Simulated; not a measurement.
**C (Fd-3m): Sn_C, q = +1**

How does the lattice of C (Fd-3m) respond to Sn_C at charge +1, and which states lie at the filling edge? The model is a cell of 128 host atoms with 1 C taken out and 1 Sn put in.

Main program and level: unnamed code; plane-wave PAW DFT, PBEsol; relaxation and single points of a defect supercell at fixed charge in a uniform background.

**1. The starting structure**

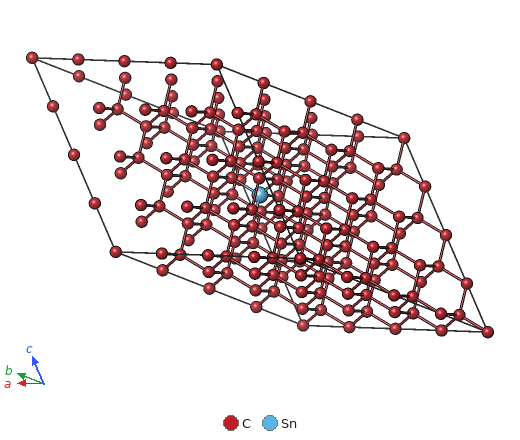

The starting structure, seen from a free direction (carbon red, tin blue). Bonds to atoms that aren't drawn are left out. Some periodic images of atoms are drawn too.

The cell holds 128 atoms: 127 C and 1 Sn. Cell: a = 10.052 Å, b = 10.052 Å, c = 10.052 Å, α = 60.0°, β = 60.0°, γ = 60.0°. It derives from C (space group Fd-3m). Nearest the centre at fractional (0.500, 0.500, 0.500): Sn85 at 0.00 Å, C86 at 1.54 Å, C54 at 1.54 Å, C78 at 1.54 Å, C84 at 1.54 Å, C53 at 2.51 Å, C55 at 2.51 Å, C83 at 2.51 Å. The cell carries charge +1.

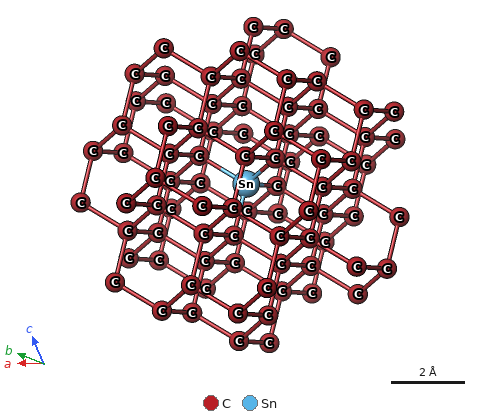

The atoms within 5 Å of the centre.

Known beforehand: the electronic dielectric constant, 5.87, and the static one, 5.87, from a response run on this crystal (DFPT, PBEsol) at that run's own cell.

The cell's shortest repeat is 10.1 Å.

The run is spin-polarised, with the moment locked to 1 μB.

**2. Relaxation, PBEsol**

Random displacements of about 0.05 Å break the site symmetry at the start, so that the relaxation can reach a distorted minimum if there is one. Forces are taken at one point at (¼, ¼, ¼). The cell holds 1 electron fewer than the neutral one, with a uniform background that keeps it neutral on the whole. The electron count is odd, so at least one spin is unpaired; this run locks the moment at 1 μB.

The input, qp1_M1.relax/input.yaml:

```yaml
crystal:
  lattice:
    - [0.0, 1.77688093, 1.77688093]
    - [1.77688093, 0.0, 1.77688093]
    - [1.77688093, 1.77688093, 0.0]
  atoms:
    - { symbol: C, position: [0.0, 0.0, 0.0] }
    - { symbol: C, position: [0.25, 0.25, 0.25] }
  supercell: [4, 4, 4]
  defects: [{ substitution: { at: 84, symbol: Sn } }]
total_charge: 1
basis:
  ecutwfc: 420
  xc_grid: 2
hamiltonian:
  xc: pbesol
  pseudopotentials: { kind: paw, paw: { folder: soft_1 }, xc_functional: pbe }
kpoints:
  mp_grid: { grid: [1, 1, 1], shift: [0.25, 0.25, 0.25] }
magnetization:
  spin_polarized: true
  initial_magnetization: 1
  spin_locking: { lock_magnetization: hard }
scf:
  occupations: { method: fixed }
  max_iter: 80
output:
  forces: true
  charged_corrections: { epsilon: 5.87, static_epsilon: 5.87 }
relax:
  f_tol: 0.02
  max_steps: 80
  random_displacement: { amplitude: 0.05, seed: 7987 }
checkpoint:
  write: "../qp1_M1.relax.run"
  compress: false
  write_wavefunctions: true
  write_every: 100000
```

Run with:

```sh
$ dft run input.yaml --threads 4 --pin off --max-ram 7536MiB --backend cpu --events-out ev --progress --plain --runs-dir out
```

Numbers of over 12 decimals in the logs are rounded to 6 here.

What it wrote:

```text
[... repeated set-up lines and file paths are left out, and long positions are rounded to six places ...]
Engine: dft, aarch64-unknown-linux-gnu
Pseudopotentials: kind: paw
Pseudopotential: C, paw, valence charge 4, recommended cutoff 420 eV (normal), soft_1/C.paw
Pseudopotential: Sn, paw, valence charge 14, recommended cutoff 420 eV (normal), soft_1/Sn.paw
Functional definition: PBEsol
  exchange = pbesol_x
  correlation = pbesol_c
Crystal: 128 atoms, lattice volume = 718.100 Å³
Basis set: ecut = 420 eV, 14163 PW (Γ), exchange–correlation on 144×144×144 points (8 copies of the dense FFT grid, shifted against one another)
Bands: 389, of which v1, the nominal top of the filled ones, is band 261 counted from 1 (260 counted from 0)
Symmetry: 1 space group operations
k-points: 1
Non-local potential: C, projectors of the file, l = 0: 2, l = 1: 2, l = 2: 1
Non-local potential: Sn, projectors of the file, l = 0: 2, l = 1: 2, l = 2: 2, l = 3: 1
PAW form: soft (Blöchl's): semilocal exchange-correlation on the pseudo side does not see the compensation charge
PAW frozen core: C, regenerated for the run's functional, and the local potential with it (the file was generated under x = pbe(κ = 0.804, μ = 0.219515), c = pbe(β = 0.066725))
PAW frozen core: Sn, regenerated for the run's functional, and the local potential with it (the file was generated under x = pbe(κ = 0.804, μ = 0.219515), c = pbe(β = 0.066725))
PAW one-centre angular grid: C, 110 points (default); XC on 64 Gauss nodes
PAW one-centre angular grid: Sn, 590 points (default); XC on 64 Gauss nodes
Initial density: superposition of atomic densities (chi_scale 0.1, normalization cell, long waves kept (reshape's long-wave potential 0.28 eV rms))
Starting moments: Σ|m| = 1 μB on 128 of 128 sites
Initial wavefunctions: pseudopotential atomic-orbital guess
Functional: x = pbesol(κ = 0.804, μ = 0.123457), c = pbesol(β = 0.046)
SCF iter   1: F=—  HF=-37290.822142 eV  |F-HF|=—  |Δ(HF+E_count)|=         —  Δρ=7.40e-2 (↑7.40e-2 ↓7.33e-2)  dr2=1.26e2  dr2_m=7.48e-3  M=1.000 μB ∫|m|=1.001 μB  β_m=0.30  ethr=3.10e-3  ⟨swp⟩=5.0  Hψ=2652  notcnv=0  defer=246
preconditioner: auto → Resta (q_TF=auto, 2.586 Å⁻¹)  ε∞=4.3  [insulator: Δε(μ)=0.186 eV  Ē_g=17.535 eV  n_scr=180 (ndim 8)  ℏωp=31.6 eV  f_vac=0.000  ε∞_Penn≈4.3]
spin=Collinear: Resta preconditioning applied to the charge; magnetization (m = ρ↑ − ρ↓) channel mixes plain (no charge-response kernel on spin).
SCF iter   2: F=—  HF=-37267.917802 eV  |F-HF|=—  |Δ(HF+E_count)|=    2.29e1  Δρ=5.24e-2 (↑5.24e-2 ↓5.19e-2)  dr2=6.06e1  dr2_m=4.83e-3  M=1.000 μB ∫|m|=1.007 μB  β_m=0.64  ethr=3.10e-3  ⟨swp⟩=3.0  Hψ=1331  notcnv=0  defer=248
SCF iter   3: F=—  HF=-37245.502647 eV  |F-HF|=—  |Δ(HF+E_count)|=    2.24e1  Δρ=6.25e-3 (↑6.00e-3 ↓6.25e-3)  dr2=7.82e-1  dr2_m=6.03e-3  M=1.000 μB ∫|m|=1.044 μB  β_m=0.70  ethr=3.10e-3  ⟨swp⟩=3.5  Hψ=1098  notcnv=0  defer=250
SCF iter   4: F=—  HF=-37245.461326 eV  |F-HF|=—  |Δ(HF+E_count)|=   4.13e-2  Δρ=1.84e-3 (↑1.82e-3 ↓1.84e-3)  dr2=4.07e-2  dr2_m=1.39e-4  M=1.000 μB ∫|m|=1.052 μB  β_m=0.81  ethr=1.50e-4  ⟨swp⟩=4.0  Hψ=1591  notcnv=0  defer=253
SCF iter   5: F=—  HF=-37245.490640 eV  |F-HF|=—  |Δ(HF+E_count)|=   2.93e-2  Δρ=4.69e-4 (↑4.53e-4 ↓4.69e-4)  dr2=4.04e-3  dr2_m=2.38e-5  M=1.000 μB ∫|m|=1.055 μB  β_m=0.79  ethr=7.82e-6  ⟨swp⟩=3.0  Hψ=1076  notcnv=0  defer=253
SCF iter   6: F=—  HF=-37245.491146 eV  |F-HF|=—  |Δ(HF+E_count)|=   5.06e-4  Δρ=8.79e-5 (↑8.58e-5 ↓8.79e-5)  dr2=1.66e-4  dr2_m=7.46e-7  M=1.000 μB ∫|m|=1.056 μB  β_m=0.82  ethr=7.75e-7  ⟨swp⟩=2.5  Hψ=1211  notcnv=0  defer=250
SCF iter   7: F=—  HF=-37245.491200 eV  |F-HF|=—  |Δ(HF+E_count)|=   5.46e-5  Δρ=2.85e-5 (↑2.71e-5 ↓2.85e-5)  dr2=1.68e-5  dr2_m=2.58e-7  M=1.000 μB ∫|m|=1.056 μB  β_m=0.81  ethr=3.18e-8  ⟨swp⟩=3.0  Hψ=1101  notcnv=0  defer=250
SCF iter   8: F=-37245.491201 eV  HF=-37245.491201 eV  |F-HF|=6.32e-8  |Δ(HF+E_count)|=   1.05e-6  Δρ=6.79e-6 (↑6.33e-6 ↓6.79e-6)  dr2=6.61e-7  dr2_m=2.19e-8  M=1.000 μB ∫|m|=1.056 μB  ethr=1.92e-9  ⟨swp⟩=4.0  Hψ=2085  notcnv=0
SCF 1 converged in 8 iterations: F = -37245.491201 eV  dr2 = 6.61e-7
  greatest PAW one-centre occupation: 0.998 electrons in one spin orbital (limit 2), on the Sn atom at site 84 (counted from 0), in its partial waves of l = 2
relax step   1: F+E_penalty+E_count = -37245.49120143 eV  Δ(F+E_penalty+E_count) = +0.000e0 eV  max|allowed force component| = 2.353e1 eV/Å  Δτ_max = 0.0000 Å  (8 SCF iters, dr2 threshold 1.00e-5 eV, accepted)
[... the SCF cycles and remarks between the steps are left out from here to the last step ...]
relax step   2: F+E_penalty+E_count = -37266.23396903 eV  Δ(F+E_penalty+E_count) = -2.074e1 eV  max|allowed force component| = 8.422e0 eV/Å  Δτ_max = 0.1923 Å  (6 SCF iters, dr2 threshold 1.00e-4 eV, accepted)
relax step   3: F+E_penalty+E_count = -37272.85883424 eV  Δ(F+E_penalty+E_count) = -6.625e0 eV  max|allowed force component| = 8.063e-1 eV/Å  Δτ_max = 0.1892 Å  (6 SCF iters, dr2 threshold 1.00e-4 eV, accepted)
relax step   4: F+E_penalty+E_count = -37272.74206280 eV  Δ(F+E_penalty+E_count) = +1.168e-1 eV  max|allowed force component| = 2.092e0 eV/Å  Δτ_max = 0.0880 Å  (6 SCF iters, dr2 threshold 4.06e-5 eV, rejected (line search))
relax step   5: F+E_penalty+E_count = -37273.00394151 eV  Δ(F+E_penalty+E_count) = -1.451e-1 eV  max|allowed force component| = 1.177e-1 eV/Å  Δτ_max = 0.0279 Å  (9 SCF iters, accepted)
relax step   6: F+E_penalty+E_count = -37273.00802712 eV  Δ(F+E_penalty+E_count) = -4.086e-3 eV  max|allowed force component| = 3.476e-2 eV/Å  Δτ_max = 0.0034 Å  (6 SCF iters, dr2 threshold 8.66e-7 eV, accepted)
relax step   7: F+E_penalty+E_count = -37273.00826912 eV  Δ(F+E_penalty+E_count) = -2.420e-4 eV  max|allowed force component| = 2.183e-2 eV/Å  Δτ_max = 0.0007 Å  (6 SCF iters, accepted)
relax step   8: F+E_penalty+E_count = -37273.00839606 eV  Δ(F+E_penalty+E_count) = -1.269e-4 eV  max|allowed force component| = 2.244e-2 eV/Å  Δτ_max = 0.0010 Å  (7 SCF iters, accepted)
relax step   9: F+E_penalty+E_count = -37273.00857308 eV  Δ(F+E_penalty+E_count) = -1.770e-4 eV  max|allowed force component| = 3.036e-2 eV/Å  Δτ_max = 0.0015 Å  (7 SCF iters, accepted)
relax step  10: F+E_penalty+E_count = -37273.00886609 eV  Δ(F+E_penalty+E_count) = -2.930e-4 eV  max|allowed force component| = 4.050e-2 eV/Å  Δτ_max = 0.0043 Å  (7 SCF iters, dr2 threshold 9.22e-7 eV, accepted)
relax step  11: F+E_penalty+E_count = -37273.00905923 eV  Δ(F+E_penalty+E_count) = -1.931e-4 eV  max|allowed force component| = 2.968e-2 eV/Å  Δτ_max = 0.0011 Å  (6 SCF iters, dr2 threshold 1.64e-6 eV, accepted)
relax step  12: F+E_penalty+E_count = -37273.00913042 eV  Δ(F+E_penalty+E_count) = -7.119e-5 eV  max|allowed force component| = 3.548e-2 eV/Å  Δτ_max = 0.0025 Å  (7 SCF iters, dr2 threshold 4.73e-7 eV, accepted)
relax step  13: F+E_penalty+E_count = -37273.00914070 eV  Δ(F+E_penalty+E_count) = -1.027e-5 eV  max|allowed force component| = 3.947e-2 eV/Å  Δτ_max = 0.0016 Å  (4 SCF iters, dr2 threshold 6.76e-7 eV, accepted)
relax step  14: F+E_penalty+E_count = -37273.00918353 eV  Δ(F+E_penalty+E_count) = -4.283e-5 eV  max|allowed force component| = 5.240e-3 eV/Å  Δτ_max = 0.0011 Å  (5 SCF iters, dr2 threshold 1.56e-6 eV, accepted)
relax step  15: F+E_penalty+E_count = -37273.00918354 eV  Δ(F+E_penalty+E_count) = -1.506e-8 eV  max|allowed force component| = 5.256e-3 eV/Å  Δτ_max = 0.0000 Å  (4 SCF iters, accepted)
SCF iter   1: F=—  HF=-37273.009904 eV  |F-HF|=—  |Δ(HF+E_count)|=         —  Δρ=9.92e-5 (↑2.70e-5 ↓9.92e-5)  dr2=1.45e-4  dr2_m=1.37e-5  M=1.000 μB ∫|m|=1.066 μB  β_m=0.30  ethr=3.11e-7  ⟨swp⟩=3.0  Hψ=946  notcnv=0  defer=241
SCF iter   2: F=—  HF=-37273.009889 eV  |F-HF|=—  |Δ(HF+E_count)|=   1.51e-5  Δρ=4.03e-5 (↑1.95e-5 ↓4.03e-5)  dr2=1.71e-5  dr2_m=2.40e-6  M=1.000 μB ∫|m|=1.066 μB  β_m=0.38  ethr=2.78e-8  ⟨swp⟩=2.0  Hψ=895  notcnv=0  defer=241
SCF iter   3: F=—  HF=-37273.009190 eV  |F-HF|=—  |Δ(HF+E_count)|=   6.99e-4  Δρ=1.52e-5 (↑1.08e-5 ↓1.52e-5)  dr2=2.16e-6  dr2_m=3.41e-7  M=1.000 μB ∫|m|=1.066 μB  β_m=0.59  ethr=3.28e-9  ⟨swp⟩=2.0  Hψ=1054  notcnv=0  defer=241
iter 4 did not close the SCF: its close was put off for a magnetic moment that had not settled (scf_convergence_deferred on its scf_iter line)
SCF iter   4: F=-37273.009189 eV  HF=-37273.009189 eV  |F-HF|=4.54e-8  |Δ(HF+E_count)|=   4.47e-7  Δρ=2.05e-6 (↑2.05e-6 ↓1.54e-6)  dr2=7.10e-8  dr2_m=5.12e-9  M=1.000 μB ∫|m|=1.066 μB  β_m=0.66  ethr=1.92e-11  ⟨swp⟩=3.0  Hψ=2465  notcnv=0
iter 5 did not close the SCF: its close was put off for a magnetic moment that had not settled (scf_convergence_deferred on its scf_iter line)
SCF iter   5: F=-37273.009189 eV  HF=-37273.009189 eV  |F-HF|=1.99e-9  |Δ(HF+E_count)|=   8.27e-9  Δρ=8.24e-7 (↑5.99e-7 ↓8.24e-7)  dr2=6.35e-9  dr2_m=1.97e-9  M=1.000 μB ∫|m|=1.066 μB  β_m=0.72  ethr=1.36e-11  ⟨swp⟩=2.0  Hψ=2104  notcnv=0
SCF iter   6: F=-37273.009189 eV  HF=-37273.009189 eV  |F-HF|=9.39e-10  |Δ(HF+E_count)|=  8.22e-10  Δρ=3.60e-7 (↑1.59e-7 ↓3.60e-7)  dr2=1.54e-9  dr2_m=3.15e-10  M=1.000 μB ∫|m|=1.066 μB  ethr=1.22e-12  ⟨swp⟩=1.0  Hψ=1845  notcnv=0
SCF 16 converged in 6 iterations: F = -37273.009189 eV  dr2 = 1.54e-9
relax step  16: F+E_penalty+E_count = -37273.00918911 eV  Δ(F+E_penalty+E_count) = -5.572e-6 eV  max|allowed force component| = 6.147e-3 eV/Å  Δτ_max = 0.0004 Å  (6 SCF iters, accepted)
NSCF: frozen V_eff on 1 k-points
the band table was solved once a step of the walk had ended and its energy, with any forces and stress, was formed, with the checks that follow a solve (3735 applications of the Hamiltonian). They found nothing against the state; [...]
SCF converged after 6 iterations
Stability checked in part: among states of this total moment the steps that led to this state did not find it unstable. No probe was made; neither looks for a lower state of another moment (fixed_total_moment; see scf.lower_state_search)
Magnetization: 1.0000 μB (261.0000 up, 260.0000 down)
Absolute magnetization: 1.0714 μB (∫|ρ↑−ρ↓|, with the PAW one-centre terms)
Spin contamination: 0.0006 ħ² per cell (⟨S²⟩ above its minimum at these occupations)
Per-site moments (μB) at R_I (Å): [(0.000749259, 0.633864), (0.0022627, 0.633617), (0.000826819, 0.633146), [... 125 left out ...]
Free energy (F): -37273.009189 eV
Harris-Foulkes:  -37273.009189 eV  (|F-HF|=9.39e-10)
Internal energy: -37273.009189 eV  (E = F + TS)
E sigma→0 (E₀):  -37273.009189 eV
Fermi energy:    14.083218 (↑ 14.052861, ↓ 14.083218) eV
--- Per-component energies (eV) ---
  E_band       = 2388.933238
  E_kinetic    = 11655.572784
  E_local      = -7734.458363  (includes V_loc(G=0)·N_el)
  E_nonlocal   = 3072.017758
  E_hartree    = 2138.163867
  E_xc         = -6159.459743
  E_vxc        = -7557.420288  (∫ρ·V_xc dr)
  E_paw        = -16504.588906  (= ΣΔE_a)
  E_vpaw       = -1323.109353  (= ΣTr[D̂ρ^β])
  E_aug_tail   = 0.002896  (compensation charges beyond the density's cutoff)
  E_ewald      = -23743.224083
  E_core_change = 2.964601  (= ΣΔE_core)
  E_smearing   = -0.000000  (= −TS)
  E_closure    = -0.000000  (closes the sum)
  E_deformation_potential = 22.253846  (in the stress; not in F)
  Σ components = -37273.009189   (vs F -37273.009189, Δ=0.00e0)
--- Forces (eV/Å), atoms counted from 1 ---
  atom   1  C      0.00063433    -0.00012428    -0.00142319
  atom   2  C      0.00003107    -0.00012131    -0.00032373
  [... 50 atoms left out ...]
  atom  53  C      0.00050906    -0.00043546    -0.00048106
  atom  54  C     -0.00223078     0.00310553     0.00260054
  atom  55  C      0.00107299    -0.00049653    -0.00047425
  [... 5 atoms left out ...]
  atom  61  C      0.00138890    -0.00096103     0.00078713
  [... 16 atoms left out ...]
  atom  78  C     -0.00067495     0.00015308     0.00133950
  atom  79  C      0.00185084    -0.00117145     0.00155600
  [... 4 atoms left out ...]
  atom  84  C     -0.00159496     0.00062331     0.00118206
  atom  85  Sn    -0.00414506    -0.00358865    -0.00614758
  atom  86  C      0.00263992     0.00322267     0.00268026
  atom  87  C      0.00009004     0.00045640     0.00108042
  [... 41 atoms left out ...]
  max |Σ_I F_I| component: 1.59e-5 eV/Å
--- Charged-cell corrections in eV (Makov–Payne, q = +1.000 e, ε = 5.870) ---
  F (periodic)     = -37273.009189  (uncorrected; the corrections below are reported, never added to it)
  E_corr1          = +0.395605  (monopole, q²α_M/2εL)
  F Makov-Payne    = -37272.613584  (F + E_corr1; no measured alignment; for a localised charge, not one spread in a band: unchecked)
  no potential alignment in this run, which stands beside a crystal: run the host's input off dft write-host-input, and read the two finished runs by dft place-levels (neither reads a slab, a wire or a sheet, whose cell leaves a vacuum)
--- Band table (eV) ---
  k-point 0 ↑: bands = ["-7.8455", "-7.7704", "-7.7611", "-7.7152", [... 381 left out ...] "24.7399", "24.7577", "24.8056", "24.8220"]
  k-point 0 ↓: bands = ["-7.7827", "-7.7511", "-7.7329", "-7.7030", [... 381 left out ...] "24.7577", "24.7695", "24.8156", "24.8334"]
--- Relaxed structure (16 steps of the walk, 15 accepted, 0 SCFs on fresh bases) ---
  F+E_penalty+E_count = -37273.00918911 eV   max|allowed force component| = 6.147e-3 eV/Å
  atoms:
    - { symbol: C, position: [-0.000339, 4.725728665051315e-5, 2.3700101994983565e-5] }
    - { symbol: C, position: [0.061998, 0.062598, 0.062574] }
    [... 50 atoms left out ...]
    - { symbol: C, position: [0.242255, 0.500986, 0.500968] }
    - { symbol: C, position: [0.268894, 0.576491, 0.576457] }
    - { symbol: C, position: [0.243382, 0.500571, 0.754967] }
    [... 5 atoms left out ...]
    - { symbol: C, position: [0.243366, 0.754987, 0.500560] }
    [... 16 atoms left out ...]
    - { symbol: C, position: [0.573914, 0.271297, 0.577286] }
    - { symbol: C, position: [0.501566, 0.240186, 0.756313] }
    [... 4 atoms left out ...]
    - { symbol: C, position: [0.573909, 0.577313, 0.271268] }
    - { symbol: Sn, position: [0.501140, 0.499928, 0.499910] }
    - { symbol: C, position: [0.575354, 0.576810, 0.576788] }
    - { symbol: C, position: [0.501729, 0.501653, 0.756026] }
    [... 41 atoms left out ...]
```

The job ended after 8.5 min (4 threads of Arm Neoverse V1, shared host; peak memory 3.4 GiB).

The steps of the relaxation:

```csv
step,energy less that of the first step (eV),largest force component (eV/Å)
1,0.0000,23.5275
2,-20.7428,8.4223
3,-27.3676,0.8063
4,-27.2509,2.0924
5,-27.5127,0.1177
6,-27.5168,0.0348
7,-27.5171,0.0218
8,-27.5172,0.0224
9,-27.5174,0.0304
10,-27.5177,0.0405
11,-27.5179,0.0297
12,-27.5179,0.0355
13,-27.5179,0.0395
14,-27.5180,0.0052
15,-27.5180,0.0053
16,-27.5180,0.0061
```

Relaxation step 4 was tried and not accepted.

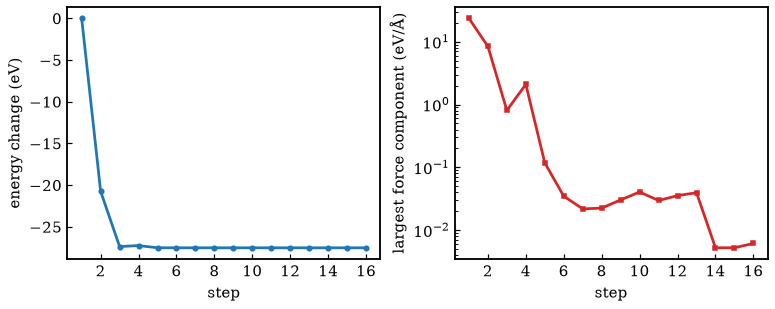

Energy and largest force along the relaxation.

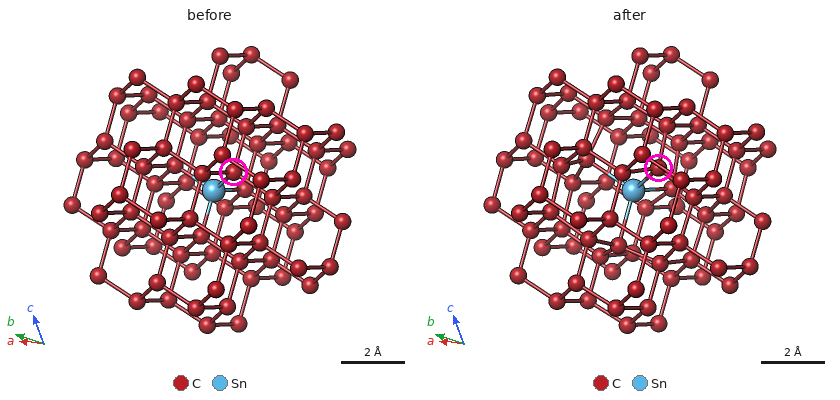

Before and after: the atoms that start within 5 Å of the centre. C54, which moves most, is ringed if it is among them.

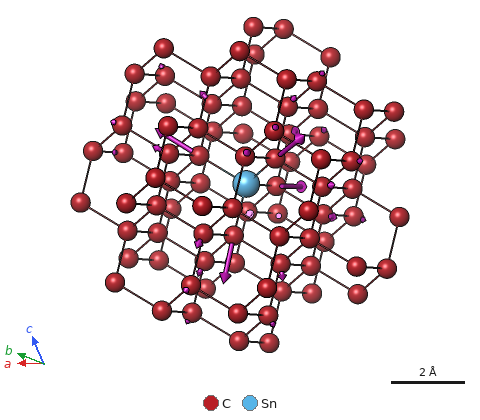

Displacements in the relaxation from the typed sites near the centre, exaggerated, the mean shift taken out; the longest in the cell stands for 0.35 Å.

The atoms that moved most (Å, from the sites as typed, ahead of the random displacement, the mean shift of all atoms taken out):

```csv
atom,dx,dy,dz,length
C54,0.197,-0.209,-0.209,0.355
C86,0.202,0.195,0.195,0.342
C84,-0.189,-0.210,0.188,0.339
C78,-0.189,0.188,-0.210,0.339
C79,-0.026,0.058,-0.057,0.085
C91,-0.026,-0.057,0.058,0.085
C87,0.053,0.057,0.026,0.082
C93,0.053,0.026,0.057,0.082
```

The largest force component ends at 0.0061 eV/Å, within the tolerance of 0.02 eV/Å. The energy fell by 27.52 eV, counted from the randomly displaced start.

Neighbours of Sn85 at the end:

```csv
atom,distance (Å)
C86,1.871
C78,1.877
C84,1.877
C54,1.906
C115,2.571
C109,2.572
C55,2.577
C117,2.577
C61,2.577
C93,2.586
C87,2.586
C53,2.592
C83,2.594
C77,2.594
C91,2.594
C79,2.594
```

(Part 1 of 2 ends here.)

[Logs are printed without paths, hosts, clocks, repeated set-up lines and the standing remarks that a program may print on its own settings, such as how far it seeks lower states.]

[Hosts, paths, dates, database ids (printed as entryN), source tags and the programs' standing remarks are cut or masked in the printed files.]

[A defect's name tells the site on which it was built; relaxed atoms can leave that site.]

[For some hosts the program warned that the k-mesh of the response run may be too coarse for force constants and the static dielectric constant; such warnings are not shown here.]
